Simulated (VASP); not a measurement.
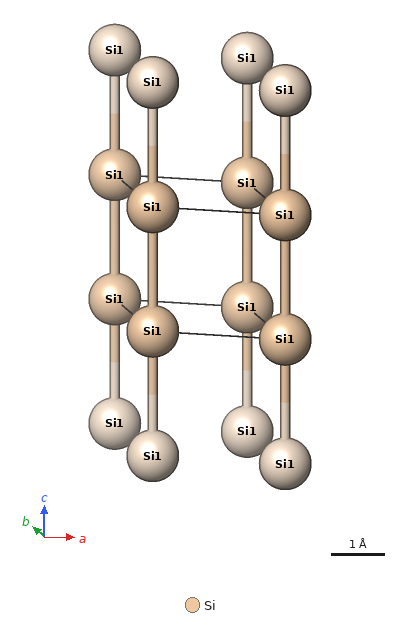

Figure 1. The structure as given in the input (ball-and-stick view of the cell of the calculation, seen slightly off an axis; neighbours outside the cell are drawn fainter; atoms are numbered from 1 in the order of the input).

**Band-structure run, with input and output: Si**

Si (P6/mmm, 1 atom in the cell), computed with Kohn-Sham DFT of a periodic cell, PBE, VASP PAW PBE potentials, gw, no spin polarisation (VASP 6.6.1).

The structure derives from a Materials Project entry.

### INCAR
```
  PREC = Accurate
  ENCUT = 600
  EDIFF = 1E-7
  ISMEAR = -1
  SIGMA = 0.05
  LREAL = False
  LASPH = True
  NELM = 60
  ALGO = Fast
  ISIF = 2
  LWAVE = False
  LCHARG = False
  GGA = PE
  NBANDS = 8
```

### KPOINTS
```
Automatic mesh
0
Gamma
  12 12 11
```

### KPOINTS_OPT
```
path GMKGALHA,LM,KH
10
line-mode
reciprocal
 0.0000000000  0.0000000000  0.0000000000  G
 0.5000000000  0.0000000000  0.0000000000  M

 0.5000000000  0.0000000000  0.0000000000  M
 0.3333333333  0.3333333333  0.0000000000  K

 0.3333333333  0.3333333333  0.0000000000  K
 0.0000000000  0.0000000000  0.0000000000  G

 0.0000000000  0.0000000000  0.0000000000  G
 0.0000000000  0.0000000000  0.5000000000  A

 0.0000000000  0.0000000000  0.5000000000  A
 0.5000000000  0.0000000000  0.5000000000  L

 0.5000000000  0.0000000000  0.5000000000  L
 0.3333333333  0.3333333333  0.5000000000  H

 0.3333333333  0.3333333333  0.5000000000  H
 0.0000000000  0.0000000000  0.5000000000  A

 0.5000000000  0.0000000000  0.5000000000  L
 0.5000000000  0.0000000000  0.0000000000  M

 0.3333333333  0.3333333333  0.0000000000  K
 0.3333333333  0.3333333333  0.5000000000  H
```

### POSCAR
```
Si
1.0
    2.6205428149      0.0000000000      0.0000000000
   -1.3102714075      2.2694566494      0.0000000000
    0.0000000000      0.0000000000      2.4663543900
Si
1
Direct
    0.0000000000      0.0000000000      0.0000000000
```

Hardware: 1 thread of AMD EPYC (Zen 4), 64 GiB of memory available, shared host.

Run as:
```bash
cat potpaw_PBE.64/Si_GW/POTCAR > POTCAR
mpirun -np 1 vasp_std > vasp.out
```

### OSZICAR
```
N       E                     dE             d eps       ncg     rms          rms(c)
DAV:   1    -0.322713109702E+01   -0.32271E+01   -0.26467E+03  2328   0.518E+02
DAV:   2    -0.511615057157E+01   -0.18890E+01   -0.18075E+01  2688   0.282E+01
DAV:   3    -0.513085925706E+01   -0.14709E-01   -0.14703E-01  2224   0.251E+00
DAV:   4    -0.513104302890E+01   -0.18377E-03   -0.18377E-03  3032   0.246E-01
DAV:   5    -0.513104818333E+01   -0.51544E-05   -0.51555E-05  2304   0.185E-02    0.110E+00
RMM:   6    -0.512401469338E+01    0.70335E-02   -0.73115E-04  2301   0.279E-01    0.678E-01
RMM:   7    -0.511932405854E+01    0.46906E-02   -0.37243E-03  2516   0.513E-01    0.412E-02
RMM:   8    -0.511931088905E+01    0.13169E-04   -0.28239E-04  2635   0.117E-01    0.196E-02
RMM:   9    -0.511929833526E+01    0.12554E-04   -0.40020E-05  2753   0.471E-02    0.533E-03
RMM:  10    -0.511929856071E+01   -0.22545E-06   -0.77016E-06  2776   0.225E-02    0.670E-04
RMM:  11    -0.511929872095E+01   -0.16024E-06   -0.18716E-06  2697   0.114E-02    0.348E-04
RMM:  12    -0.511929874068E+01   -0.19737E-07   -0.41393E-07  2306   0.651E-03
   1 F= -.51192987E+01 E0= -.51177346E+01  d E =-.312826E-02
       N       E                     dE             ncg
DAV:   1     0.177586858103E+04   -0.14346E+05     1776
DAV:   2     0.152186502568E+04   -0.25400E+03     2088
DAV:   3     0.151906867982E+04   -0.27963E+01     1656
DAV:   4     0.151901097623E+04   -0.57704E-01     2368
DAV:   5     0.151900967480E+04   -0.13014E-02     1752
DAV:   6     0.151900966694E+04   -0.78623E-05     2352
DAV:   7     0.151900966692E+04   -0.16226E-07     1704
```

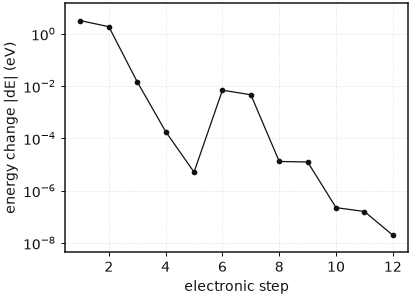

Figure 2. Convergence of the self-consistent field: energy change |dE| against the electronic step. It takes 12 electronic steps. The density is held fixed in the first few steps, and dE rises again when its update begins.

### Parts of OUTCAR
```
PREC = Accurate
   ENCUT = 600
   EDIFF = 1E-7
   ISMEAR = -1
   LREAL = False
   LASPH = True
   NELM = 60
   ISIF = 2
   GGA = PE

 ion  position               nearest neighbor table
   1  0.000  0.000  0.000-

  LATTYP: Found a hexagonal cell.
 ALAT       =     2.6205428149
 C/A-ratio  =     0.9411616463

  Lattice vectors:

 A1 = (   2.6205428149,   0.0000000000,   0.0000000000)
 A2 = (  -1.3102714075,   2.2694566494,   0.0000000000)
 A3 = (   0.0000000000,   0.0000000000,   2.4663543900)

Analysis of symmetry for initial positions (statically):
=====================================================================
 Subroutine PRICEL returns:
 Original cell was already a primitive cell.

 Routine SETGRP: Setting up the symmetry group for a
 hexagonal supercell.

 Subroutine GETGRP returns: Found 24 space group operations
 (whereof 24 operations were pure point group operations)
 out of a pool of 24 trial point group operations.

The static configuration has the point symmetry D_6h.

Analysis of symmetry for dynamics (positions and initial velocities):
=====================================================================
 Subroutine PRICEL returns:
 Original cell was already a primitive cell.

 Routine SETGRP: Setting up the symmetry group for a
 hexagonal supercell.

 Subroutine GETGRP returns: Found 24 space group operations
 (whereof 24 operations were pure point group operations)
 out of a pool of 24 trial point group operations.

The dynamic configuration has the point symmetry D_6h.

 Subroutine INISYM returns: Found 24 space group operations
 (whereof 24 operations are pure point group operations),
 and found     1 'primitive' translations

----------------------------------------------------------------------------------------

                                     Primitive cell

  volume of cell :      14.6679

  direct lattice vectors                    reciprocal lattice vectors
     2.620542815  0.000000000  0.000000000     0.381600329  0.220317053  0.000000000
    -1.310271407  2.269456649  0.000000000     0.000000000  0.440634105  0.000000000
     0.000000000  0.000000000  2.466354390     0.000000000  0.000000000  0.405456736

  length of vectors
     2.620542815  2.620542815  2.466354390     0.440634105  0.440634105  0.405456736

  position of ions in fractional coordinates (direct lattice)
     0.000000000  0.000000000  0.000000000

  ion indices of the primitive-cell ions
   primitive index   ion index
                 1           1

----------------------------------------------------------------------------------------

 KPOINTS: Automatic mesh

Automatic generation of k-mesh.
 Grid dimensions read from file:
 generate k-points for:   12   12   11

 Generating k-lattice:

  Cartesian coordinates                     Fractional coordinates (reciprocal lattice)
     0.031800027  0.018359754  0.000000000     0.083333333  0.000000000  0.000000000
     0.000000000  0.036719509  0.000000000     0.000000000  0.083333333  0.000000000
     0.000000000  0.000000000  0.036859703     0.000000000  0.000000000  0.090909091

  Length of vectors
     0.036719509  0.036719509  0.036859703

  Shift w.r.t. Gamma in fractional coordinates (k-lattice)
     0.000000000  0.000000000  0.000000000

 Subroutine IBZKPT returns following result:
 ===========================================

 Found    114 irreducible k-points:

 Following reciprocal coordinates:
            Coordinates               Weight
  0.000000  0.000000  0.000000      1.000000
  0.083333  0.000000  0.000000      6.000000
  0.166667  0.000000  0.000000      6.000000
  0.250000  0.000000  0.000000      6.000000
  0.333333  0.000000  0.000000      6.000000
  0.416667  0.000000  0.000000      6.000000
  0.500000  0.000000  0.000000      3.000000
  0.083333  0.083333  0.000000      6.000000
  0.166667  0.083333  0.000000     12.000000
  0.250000  0.083333  0.000000     12.000000
  0.333333  0.083333  0.000000     12.000000
  0.416667  0.083333  0.000000     12.000000
  0.166667  0.166667  0.000000      6.000000
  0.250000  0.166667  0.000000     12.000000
  0.333333  0.166667  0.000000     12.000000
  0.416667  0.166667  0.000000      6.000000
  0.250000  0.250000  0.000000      6.000000
  0.333333  0.250000  0.000000     12.000000
  0.333333  0.333333  0.000000      2.000000
  0.000000  0.000000  0.090909      2.000000
  0.083333  0.000000  0.090909     12.000000
  0.166667  0.000000  0.090909     12.000000
  0.250000  0.000000  0.090909     12.000000
  0.333333  0.000000  0.090909     12.000000
 [... further k-points ...]
   k-points           NKPTS =    114   k-points in BZ     NKDIM =    114   number of bands    NBANDS=      8
   number of dos      NEDOS =    301   number of ions     NIONS =      1
   total plane-waves  NPLWV =  11520
   dimension x,y,z NGX =    24 NGY =   24 NGZ =   20
   dimension x,y,z NGXF=    48 NGYF=   48 NGZF=   40
   ions per type =               1
   NGX,Y,Z   is equivalent  to a cutoff of  15.23, 15.23, 13.48 a.u.
   NGXF,Y,Z  is equivalent  to a cutoff of  30.45, 30.45, 26.96 a.u.
 SYSTEM =  unknown system
   PREC   = accura    normal or accurate (medium, high low for compatibility)
   ISTART =      0    job   : 0-new  1-cont  2-samecut
   ICHARG =      2    charge: 1-file 2-atom 10-const
   ISPIN  =      1    spin polarized calculation?
   LNONCOLLINEAR =      F non collinear calculations
   LSORBIT =      F    spin-orbit coupling
   LASPH  =      T    aspherical Exc in radial PAW
   ENCUT  =  600.0 eV  44.10 Ry    6.64 a.u.   5.23  5.23  4.93*2*pi/ulx,y,z
   NELM   =     60;   NELMIN=  2; NELMDL= -5     # of ELM steps
   EDIFF  = 0.1E-06   stopping-criterion for ELM
   LREAL  =      F    real-space projection
   EDIFFG = 0.1E-05   stopping-criterion for IOM
   NSW    =      0    number of steps for IOM
   IBRION =     -1    ionic relax: 0-MD 1-quasi-New 2-CG
   NFREE  =      0    steps in history (QN), initial steepest desc. (CG)
   ISIF   =      2    stress and relaxation
   ISYM   =      2    0-nonsym 1-usesym 2-fastsym
   POTIM  = 0.5000    time-step for ionic-motion
   TEBEG  =    0.0;   TEEND  =   0.0 temperature during run
   PSTRESS=    0.0 pullay stress
   NELECT =       4.0000    total number of electrons
   NUPDOWN=      -1.0000    fix difference up-down
   EMIN   =  10.00;   EMAX   =-10.00  energy-range for DOS
   EFERMI =   0.00;   METHOD = LEGACY
   ISMEAR =    -1;   SIGMA  =   0.05  broadening in eV -4-tet -1-fermi 0-gaus
   EFERMI_NEDOS =   21; number of points for ismear=-14 and -15
   IALGO  =     68    algorithm
   IMIX   =      4    mixing-type and parameters
     AMIX     =   0.40;   BMIX     =  1.00
     AMIX_MAG =   1.60;   BMIX_MAG =  1.00
  volume/ion in A,a.u.               =      14.67        98.98
  Fermi-wavevector in a.u.,A,eV,Ry     =   1.061627  2.006184 15.334472  1.127052
  Thomas-Fermi vector in A             =   2.197050
   LORBIT       =      0    0 simple, 1 ext, 2 COOP (PROOUT), +10 PAW based schemes
   GGA     = PE    functional components
   LHFCALC =     F    Hartree Fock is set to
   AEXX    =    0.0000 exact exchange contribution
   IVDW    =     0    specifies the selected vdW correction
   LEPSILON=     F    determine dielectric tensor
   LRPA    =     F    only Hartree local field effects (RPA)
 non-spin polarized calculation
 RMM-DIIS sequential band-by-band and
  energy-cutoff  :      600.00
  volume of cell :       14.67
 maximum number of plane-waves:       501
 NGX is ok and might be reduce to    24
   NGX = 11   NGY = 11   NGZ =  9

 number of electron       4.0000000 magnetization

 Free energy of the ion-electron system (eV)
  ---------------------------------------------------
  ext. energy  EPLUGINS =         0.00000000
  ---------------------------------------------------
  free energy    TOTEN  =        -5.11929874 eV

  energy without entropy =       -5.11617048  energy(sigma->0) =       -5.11773461

 E-fermi :   9.1670     XC(G=0): -11.0520     alpha+bet :-15.8486

 val. band max:        9.1557322269   @ k =   0.3333   0.2500   0.4545
 cond. band min:       9.2151535257   @ k =   0.4167   0.1667   0.0000
 fundamental gap:      0.0594212988
 Fermi energy:         9.1669980546

 k-point     1 :       0.0000    0.0000    0.0000
  band No.  band energies     occupation
      1      -4.9427      2.00000
      2      16.7030      0.00000
      3      17.2065      0.00000
      4      19.5721      0.00000
      5      19.5721      0.00000
      6      21.4646      0.00000
      7      21.4646      0.00000
      8      26.8556      0.00000

 k-point     2 :       0.0833    0.0000    0.0000
  band No.  band energies     occupation
      1      -4.7477      2.00000
      2      15.8960      0.00000
      3      17.3699      0.00000
      4      18.4413      0.00000
      5      18.4537      0.00000
      6      21.5255      0.00000
      7      22.9294      0.00000
      8      28.6799      0.00000

 k-point     3 :       0.1667    0.0000    0.0000
  band No.  band energies     occupation
      1      -4.1639      2.00000
      2      13.2875      0.00000
      3      17.0129      0.00000
      4      17.5204      0.00000
      5      17.8590      0.00000
      6      21.6737      0.00000
      7      25.3520      0.00000
      8      30.4594      0.00000

 k-point     4 :       0.2500    0.0000    0.0000
  band No.  band energies     occupation
      1      -3.1955      2.00000
      2      10.1635      0.00000
      3      15.8593      0.00000
      4      16.8422      0.00000
      5      18.6675      0.00000
      6      22.2994      0.00000
      7      28.1288      0.00000
      8      30.1592      0.00000

 k-point     5 :       0.3333    0.0000    0.0000
  band No.  band energies     occupation
      1      -1.8504      2.00000
      2       7.1604      2.00000
      3      15.0275      0.00000
      4      16.2526      0.00000
      5      19.7777      0.00000
      6      23.4384      0.00000
      7      27.7549      0.00000
      8      31.1417      0.00000

 [... the levels of 18 k-points are left out ...]

 k-point    24 :       0.3333    0.0000    0.0909
  band No.  band energies     occupation
      1      -1.6596      2.00000
      2       7.3246      2.00000
      3      15.1895      0.00000
      4      15.5645      0.00000
      5      18.6397      0.00000
      6      25.4124      0.00000
      7      25.9205      0.00000
      8      31.1400      0.00000

 [... further k-points ...]

------------------------ aborting loop because EDIFF is reached ----------------------------------------

  FORCE on cell =-STRESS in cart. coord.  units (eV):
  Direction    XX          YY          ZZ          XY          YZ          ZX
  --------------------------------------------------------------------------------------
  -------------------------------------------------------------------------------------
  Total        0.1520304      0.1520304      0.5508232     -0.0000000      0.0000000      0.0000000
  in kB       16.6062824     16.6062824     60.1664227     -0.0000000      0.0000000      0.0000000
  external PRESSURE =      31.1263292 kB  Pullay stress =       0.0000000 kB

 VOLUME and BASIS-vectors are now :
 -----------------------------------------------------------------------------
  energy-cutoff  :      600.00
  volume of cell :       14.67
      direct lattice vectors                 reciprocal lattice vectors
     2.620542815  0.000000000  0.000000000     0.381600329  0.220317053  0.000000000
    -1.310271407  2.269456649  0.000000000     0.000000000  0.440634105  0.000000000
     0.000000000  0.000000000  2.466354390     0.000000000  0.000000000  0.405456736

 POSITION                                       TOTAL-FORCE (eV/Angst)
 -----------------------------------------------------------------------------------
      0.00000      0.00000      0.00000         0.000000      0.000000      0.000000
 -----------------------------------------------------------------------------------
    total drift:                               -0.000000     -0.000000     -0.000000

  FREE ENERGIE OF THE ION-ELECTRON SYSTEM (eV)
  ---------------------------------------------------
  free  energy   TOTEN  =        -5.1192987407 eV

  energy  without entropy=       -5.1161704849  energy(sigma->0) =       -5.11773461
```

### CONTCAR
```
Si
   1.00000000000000
     2.6205428148999999    0.0000000000000000    0.0000000000000000
    -1.3102714074999999    2.2694566493999999    0.0000000000000000
     0.0000000000000000    0.0000000000000000    2.4663543899999998
  Si
     1
Direct
     0.0000000000000000    0.0000000000000000    0.0000000000000000

  0.00000000E+00  0.00000000E+00  0.00000000E+00
```

### Summary

- outcome: converged
- space group (tolerance 0.01 Å): P6/mmm (191)
- electrons treated: 4
- free energy: −5.1193 eV
- Fermi energy of the self-consistent step: 9.167 eV
- gap on the k-point mesh: none (metallic)
- gap on the band path: 0.00 eV
- pressure: 3.11 GPa
- largest force (length of the vector): under 0.001 eV/Å
- wall time: 15 s
- peak memory: 0.13 GiB
